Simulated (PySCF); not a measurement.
# HF/3-21G run of C2H4 (SMILES C=C)

What is the energy change on altering one bond length of C2H4 at HF/3-21G? The job is set up through a Python script.

The calculation is run with PySCF 2.14.0.

4 further runs of the same task are left out: 4 set aside as unsound or not needed.

**Experimental background.**

Ethylene is a planar molecule of D₂h symmetry, its two CH₂ groups joined by a σ and a π bond, and the spin–spin couplings map this framework. They were measured by ¹³C NMR on gaseous, doubly enriched ¹³C₂H₄ at room temperature and extrapolated to zero density. The one-bond couplings are ¹J(C,C) = 67.92 ± 0.02 Hz and ¹J(C,H) = 156.03 ± 0.02 Hz, and ²J(C,H) is −2.55 Hz [1]. Between protons the coupling is 2.53 Hz within a CH₂ group, 11.81 Hz cis and 19.18 Hz trans across the double bond, each ± 0.02 Hz [1]. The absolute shieldings of the isolated molecule, referenced to external liquid TMS, are 64.367 ± 0.003 ppm for ¹³C and 25.462 ± 0.002 ppm for ¹H [1].

The molecular symmetry divides the vibrations into infrared-active and infrared-inactive sets. Gas-phase fundamentals quoted from earlier work include the active modes ν₇ (CH₂ wag) at 949.3, ν₁₂ (CH₂ scissoring) at 1443.5, ν₁₁ (CH stretch) at 2988.7 and ν₉ (CH stretch) at 3105.5 cm⁻¹, and the inactive ν₈ at 943 and ν₃ (scissoring) at 1342 cm⁻¹ [4]. Anharmonicity is decisive for the CH stretches, whose harmonic wavenumbers lie higher by roughly 150 cm⁻¹.

Condensed surroundings move these bands unevenly. For ethylene held in a type I clathrate hydrate at 6 K, tentative assignments put ν₇ at 949.54, a component of ν₁₂ at 1434.79, ν₁₁ at 2974.33 and ν₉ at 3090.16 cm⁻¹ [4]. The wag is thus almost unmoved, while the CH stretches fall by 14–15 cm⁻¹. Bands tentatively given to ν₈ (937.25), ν₄ (1023.79), ν₆ (1222.66) and ν₃ (1338.13 cm⁻¹) also appear there [4], presumably because the water cage lowers the symmetry. Ethylene formed by adding hydrogen atoms to C₂H₂ ice at 10 K shows ν₇ at 956 and ν₁₂ at 1437 cm⁻¹ in reflection–absorption spectra [3]; the wag is here about 7 cm⁻¹ above its gas value.

Ethylene gas flowing in argon over activated carbon gave bands at 950, 1420, 2970 and 3129 cm⁻¹ [5]. The first agrees with ν₇. The others lie 19–24 cm⁻¹ from the nearest infrared-active gas-phase fundamentals listed here, possibly because they mark maxima of rotational envelopes, and are doubtful as band origins.

The π electrons give rise to the first strong absorption in the vacuum ultraviolet. At 1 mbar, ethylene gas shows a doublet with peaks at 172.8 and 174.1 nm [6], or 7.1–7.2 eV. The peaks stand on a continuum, and added argon shifts them to the red [6]. They fall where the π→3s Rydberg transition is known to begin, overlapping the broad π→π* band, so neither is a vertical π→π* energy.

Although it has no dipole moment, the neutral molecule binds a positron: resonant annihilation in low-pressure gas gives a binding energy of 20 ± 10 meV, the wide error bar reflecting additional uncertainties in the measurement [2].

Sources

[1] "Gas-Phase Studies of NMR Shielding and Indirect Spin–Spin Coupling in 13C-Enriched Ethane and Ethylene" (2024, doi:10.3390/molecules29184460)
[2] "Effect of chlorination on positron binding to hydrocarbons: experiment and theory" (2021, arXiv:2104.05338)
[3] "Formation of complex molecules in translucent clouds: Acetaldehyde, vinyl alcohol, ketene, and ethanol via nonenergetic processing of C2H2 ice" (2020, arXiv:2002.06971)
[4] "Infrared spectroscopy of clathrate hydrates for planetary science: the ethylene case" (2021, arXiv:2104.07107)
[5] "Ethylene Elimination Using Activated Carbons Obtained from Baru (Dipteryx alata vog.) Waste and Impregnated with Copper Oxide" (2024, doi:10.3390/molecules29122717)
[6] "Absorption spectroscopy of xenon and ethylene-noble gas mixtures at high pressure: Towards Bose-Einstein condensation of vacuum ultraviolet photons" (2016, arXiv:1608.00502)

The runs below aren't set against these values.

## (1) The system as given

The species is C2H4 (6 atoms), meant as a singlet with charge 0. As SMILES, `C=C`. The shape is that of a GFN2-xTB optimisation.

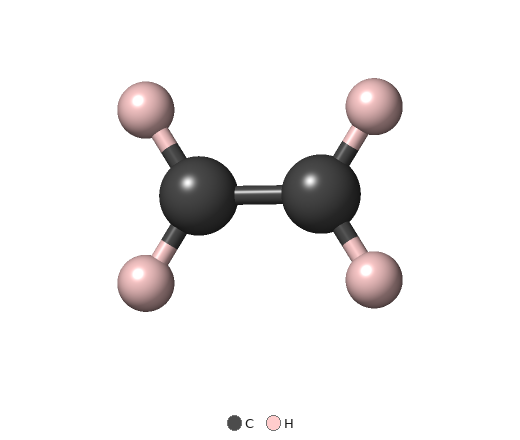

Viewed from a chosen angle; carbon dark grey, hydrogen pink.

## (2) A single-point energy at HF/3-21G

File input.py:

```python
# C=C
from pyscf import gto

mol = gto.Mole()
mol.atom = '''
C     -0.164179    -1.203359    -0.268757
C      0.163745     1.203226     0.268643
H      0.058922    -2.662643     1.134592
H     -0.673196    -1.832751    -2.137715
H     -0.055274     2.662775    -1.135007
H      0.669984     1.832751     2.138263
'''
mol.max_memory = 1860
mol.unit = 'bohr'
mol.charge = 0
mol.verbose = 3
mol.basis = '3-21g'
mol.build()

mf = mol.RHF()
mf.conv_tol = 1e-10
mf.kernel()
if not mf.converged:
    mf = mf.newton().run(mf.mo_coeff, mf.mo_occ)

e_final = mf.e_tot
print('Final energy', e_final)
```

The run is started by

```bash
$ OMP_NUM_THREADS=1 python input.py
```

The program printed:

```text
converged SCF energy = -77.6009328433357
Final energy -77.60093284333567
```

Wall time 0.6 s (1 thread of Arm Neoverse V2, shared host); peak memory 0.12 GiB.

## (3) The distorted shape

File input.py:

```python
from pyscf import gto

system = gto.Mole()
system.atom = '''
C     -0.052106    -0.868523     0.080638
C      0.121424     0.404987     0.365018
H      0.065954    -1.640743     0.823258
H     -0.321466    -1.201583    -0.908372
H     -0.029250     1.409080    -0.600620
H      0.389314     0.738117     1.354378
'''
system.max_memory = 1860
system.verbose = 3
system.basis = '3-21g'
system.spin = 0
system.build()

mf = system.RHF()
mf.conv_tol = 1e-10
mf.kernel()
if not mf.converged:
    mf = mf.newton().run(mf.mo_coeff, mf.mo_occ)

etot = mf.e_tot
print('Final energy', etot)
```

The run is started by

```bash
$ OMP_NUM_THREADS=1 python input.py
```

The program printed:

```text
converged SCF energy = -77.5582492249482
Final energy -77.55824922494821
```

Wall time 0.62 s (1 thread of Arm Neoverse V2, shared host); peak memory 0.12 GiB.

## (4) Outcome

Level: HF/3-21G.

```
                                                         quantity         value
                                        first shape: total energy  -77.60093 Eh
                                       first shape: dipole moment        0.00 D
                                         first shape: HOMO energy     -10.33 eV
                                         first shape: LUMO energy       5.07 eV
                                       first shape: HOMO–LUMO gap      15.39 eV
                                    distorted shape: total energy  -77.55825 Eh
                                   distorted shape: dipole moment        0.26 D
                                     distorted shape: HOMO energy     -10.44 eV
                                     distorted shape: LUMO energy       5.02 eV
                                   distorted shape: HOMO–LUMO gap      15.47 eV
energy change with the C2–H5 bond stretched from 1.078 to 1.401 Å      1.161 eV
```

**Reading.** With the C2–H5 bond stretched from 1.078 to 1.401 Å the energy rises by 1.16 eV (27 kcal/mol). The first shape isn't relaxed at this level, so the change isn't measured from a minimum. Mulliken charges (distorted shape) run from -0.43 on C1 to +0.22 on H4.
